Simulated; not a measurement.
# Te2Mo (layers cut from the bulk crystal): the gap up the ladder of methods, part 2 of 2

Aim: the gap of Te2Mo (layers cut from the bulk crystal) at several levels of theory on one structure, with the time that each takes.

Density functionals, hybrids and G0W0, plane waves, PAW. Known limits of the many-body steps: finite bands, screening cutoff and k mesh; no spin-orbit coupling in G0W0; screening cutoff under 40 eV in some runs.

So far. Step 4 (HSE06 on the 6×6×1 mesh): Over mesh and listed points the gap is 0.934 eV, from k = Γ to k = (0.200, 0.200, 0.000). The least direct gap found is 1.518 eV, at k = (0.333, 0.333, 0.000). On the 6×6×1 mesh alone the same run gives 1.066 eV, so that mesh misses an edge of HSE06: 1.066 − 0.934 = +0.132 eV. HSE06 against PBEsol: 0.934 − 0.533 = +0.401 eV. Mesh, set of files and cutoff are the same, but the valence top lies at another k point, so this need not be the shift of one pair of states.

In doubt: masses and optical values from hybrid runs of this build are listed as unsure, which bears on the screening that GW takes from such a start.

### Step 6. G0W0@HSE06, 6×6×1 mesh, 361 empty bands, screening to 42 eV, PAW set soft_1 files

This step: G0W0 on HSE06, plane waves, PAW; PAW set soft_1.

input.yaml reads:

```yaml
crystal:
  lattice:
    - [3.4375629515, 0.0, 0.0]
    - [-1.7187814758, 2.9770168431, 0.0]
    - [0.0, 0.0, 57.1]
  atoms:
    - { symbol: Te, position: [0.3333333333, 0.6666666667, 0.3514616188] }
    - { symbol: Mo, position: [0.6666666667, 0.3333333333, 0.3832417998] }
    - { symbol: Te, position: [0.3333333333, 0.6666666667, 0.415090619] }
    - { symbol: Te, position: [0.6666666667, 0.3333333333, 0.4682266718] }
    - { symbol: Mo, position: [0.3333333333, 0.6666666667, 0.5] }
    - { symbol: Te, position: [0.6666666667, 0.3333333333, 0.5317733282] }
    - { symbol: Te, position: [0.3333333333, 0.6666666667, 0.584909381] }
    - { symbol: Mo, position: [0.6666666667, 0.3333333333, 0.6167582002] }
    - { symbol: Te, position: [0.3333333333, 0.6666666667, 0.6485383812] }
  periodic: [true, true, false]
kpoints:
  mp_grid: { grid: [6, 6, 1] }
hamiltonian:
  xc: hse06
  pseudopotentials: { kind: paw, paw: { folder: soft_1 } }
scf:
  occupations: { method: fixed }
gw:
  n_empty_bands: 361
  ecut_chi: 42
  qp_bands: [v3, c3]
  qp_kpoints: band_edges
  screening: { model: contour_deformation }
```

The run is started by

```sh
$ dft run input.yaml --threads 2 --pin off --max-ram 73728MiB --backend cuda --events-out ev --progress --plain --runs-dir out --devices 1 --max-vram 13GiB
```

Numbers of over 12 decimals in the logs are rounded to 6 here.

Output:

```text
GPUs: using 1 of 1 available (devices: 1).
[...]
GPU FFT provider: cuFFT
GPU libraries: cuBLAS 13.8.2, cuFFT 12.4.0, cuSOLVER 12.3.4
Crystal: 9 atoms, lattice volume = 584.343 Å³
Basis set: ecut = 420 eV, 11351 PW (Γ)
Bands: 83, of which v1, the nominal top of the filled ones, is band 69 counted from 1 (68 counted from 0)
Symmetry: 12 space group operations
[...]
k-points: 7 of 36 (time reversal used)
[...]
1    67     -6.0605   -17.5513     1.3956   -16.6599  0.7535    -5.5607    -5.5563  root
     1    68     -5.4198   -18.1184     1.0895   -17.6173  0.7651    -4.8359    -4.8313  root
[...]
6    69     -5.0157   -18.1915     0.6298   -18.1909  0.7512    -4.3911    -4.3866  root
     6    70     -3.4976   -12.5415    -3.0872   -16.1403  0.7734    -2.9816    -2.9860  root
     6    71     -3.3360   -15.1716    -3.4088   -19.2734  0.7486    -2.6330    -2.6431  root
     6    72     -3.3291   -15.1197    -3.4245   -19.2440  0.7429    -2.6182    -2.6294  root
[key lines of the parts left out:]
Free energy (F): -56783.048493 eV
Fermi energy:    -4.805804 eV
```

Run time: 1.9 min. Hardware: 1 × NVIDIA H100 80GB HBM3 (shared by 6 runs) with 2 threads of AMD EPYC 7R13 (Zen 3), shared host; peak memory 3.6 GiB; 2.3 min of CPU time.

Numbers from this step:

```
bands summed                                    : 430
plane waves in the screening matrix             : 343
G0W0 gap over the corrected points              : 1.018 eV
k of the valence top                            : 0, 0, 0
k of the conduction bottom                      : 0.1667, 0.1667, 0
starting gap on the mesh                        : 1.066 eV
Z at the valence top                            : 0.7665
Z at the conduction bottom                      : 0.7680
least direct G0W0 gap over the corrected points : 1.401 eV
```

Over all 7 irreducible mesh points the G0W0 gap is 1.018 eV, from k = Γ to k = (0.167, 0.167, 0.000). The HSE06 gap of this run on the mesh is 1.066 eV. The two states that bound the G0W0 gap lie that far apart at the start, so the correction of the gap is 1.018 − 1.066 = −0.048 eV. G0W0@HSE06 against G0W0@PBEsol with 846 bands: 1.018 − 0.897 = +0.121 eV. The runs also differ in empty bands (777 and 361) and screening cutoff (eV) (70.0 and 42), so how much of this comes from the start alone is not known.

### Step 7. Gap and time by level

Each gap is the least one over the points named; times are wall times on shared hosts, not benchmarks. A G0W0 time includes the run's own self-consistent start. Runs with listed points see these and the mesh alone, so an edge that moves elsewhere is missed. Rows marked * are further runs, not shown as steps, whose inputs differ from the G0W0 step on the same start in the columns given; solver thresholds can differ too.

| level | mesh | files, cutoff | bands summed, screening | points | gap (eV) | valence top | conduction bottom | least direct gap (eV) | time |
| --- | --- | --- | --- | --- | --- | --- | --- | --- | --- |
| PBEsol | 6×6×1 | soft_1 PAW, 420 eV | - | mesh and path | 0.533 | (0.033, 0.033, 0.000) | (0.200, 0.200, 0.000) | 1.093 | 8 s |
| PBEsol+SOC | 6×6×1 | soft_1 PAW, 420 eV | - | mesh and listed points | 0.549 | Γ | (0.200, 0.200, 0.000) | 1.018 | 9.8 s |
| HSE06 | 6×6×1 | soft_1 PAW, 420 eV | - | mesh and listed points | 0.934 | Γ | (0.200, 0.200, 0.000) | 1.518 | 80 s |
| G0W0@PBEsol* | 6×6×1 | soft_1 PAW, 420 eV | 379, 38 eV | all 7 irreducible mesh points | 0.832 | Γ | (0.167, 0.167, 0.000) | 1.192 | 32 s |
| G0W0@PBEsol | 6×6×1 | soft_1 PAW, 420 eV | 846, 70 eV | all 7 irreducible mesh points | 0.897 | Γ | (0.167, 0.167, 0.000) | 1.243 | 47 s |
| G0W0@HSE06 | 6×6×1 | soft_1 PAW, 420 eV | 430, 42 eV | all 7 irreducible mesh points | 1.018 | Γ | (0.167, 0.167, 0.000) | 1.401 | 1.9 min |

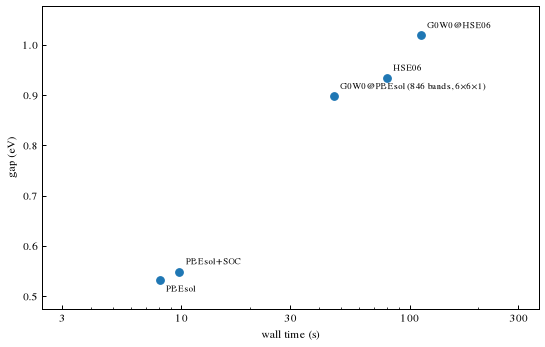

Gap against wall time for the runs shown as steps.

### Step 8. Outcome

- PBEsol, over mesh and path: 0.533 eV
- PBEsol+SOC, over mesh and listed points: 0.549 eV
- HSE06, over mesh and listed points: 0.934 eV
- G0W0@PBEsol (846 bands, 6×6×1), over all 7 irreducible mesh points: 0.897 eV
- G0W0@HSE06, over all 7 irreducible mesh points: 1.018 eV
- known limits: finite bands, screening cutoff and k mesh; no spin-orbit coupling in G0W0; screening cutoff under 40 eV in some runs

The rows run from 0.533 eV (PBEsol) to 1.018 eV (G0W0@HSE06). They differ in bands and screening cutoff of G0W0 and the points over which the gap was sought as well as in level, so only pairs that share these are like for like. G0W0@PBEsol (846 bands, 6×6×1) moves the gap of its own start on the mesh by 0.897 − 0.674 = +0.223 eV, between the same two levels. Over mesh and path, PBEsol puts the valence top at k = (0.033, 0.033, 0.000) and conduction bottom at k = (0.200, 0.200, 0.000), where no G0W0 correction was computed. The G0W0 gap over the whole zone is therefore not known from this run; at its settings it can only be equal to or under the 0.897 eV found, and no correction is carried over from another point. For the start itself the gap is 0.533 eV over mesh and path and 0.674 eV on the mesh of the G0W0 run. G0W0@HSE06 moves the gap of its own start on the mesh by 1.018 − 1.066 = −0.048 eV, between the same two levels. Over mesh and listed points, HSE06 puts the conduction bottom at k = (0.200, 0.200, 0.000), where no G0W0 correction was computed. The G0W0 gap over the whole zone is therefore not known from this run; at its settings it can only be equal to or under the 1.018 eV found, and no correction is carried over from another point. For the start itself the gap is 0.934 eV over mesh and listed points and 1.066 eV on the mesh of the G0W0 run. What spin-orbit coupling does to the G0W0 levels was not computed, so no sum with the G0W0 gap is formed. For G0W0@PBEsol: from 379 bands and 38 eV to 846 bands and 70 eV the gap moves by 0.897 − 0.832 = +0.065 eV; bands and screening cutoff rise together, so their parts are not told apart. Two runs can't test a law of convergence, so the limit is not known. The other G0W0 rows are shown at one basis each (430 bands), so their distance from the limit is not known here. The G0W0 runs are scalar-relativistic. No pair of G0W0 runs that differ in the mesh alone is shown (6×6×1 is a supercell whose nearest images lie 21 Å apart), so the error from the mesh is not known here. G0W0 is shown with one set of atomic data (soft_1 PAW), so the error from the files is not known here. A screening cutoff under 40 eV is crude: G0W0@PBEsol with 379 bands at 38 eV.

[Paths, hosts, dates, memory and timing lines, banners, echoed tables and standing remarks are left out of the program output.]

[Logs are printed without paths, hosts, clocks, repeated set-up lines and the standing remarks that a program may print on its own settings, such as how far it seeks lower states.]

[Runs of the session that timed out or met a known fault of the program may be left out.]

[Cells called generated may have been cut or substituted from an entry of the Crystallography Open Database or the Materials Project.]

[Hosts, paths, dates, database ids (printed as entryN), source tags and the programs' standing remarks are cut or masked in the printed files.]
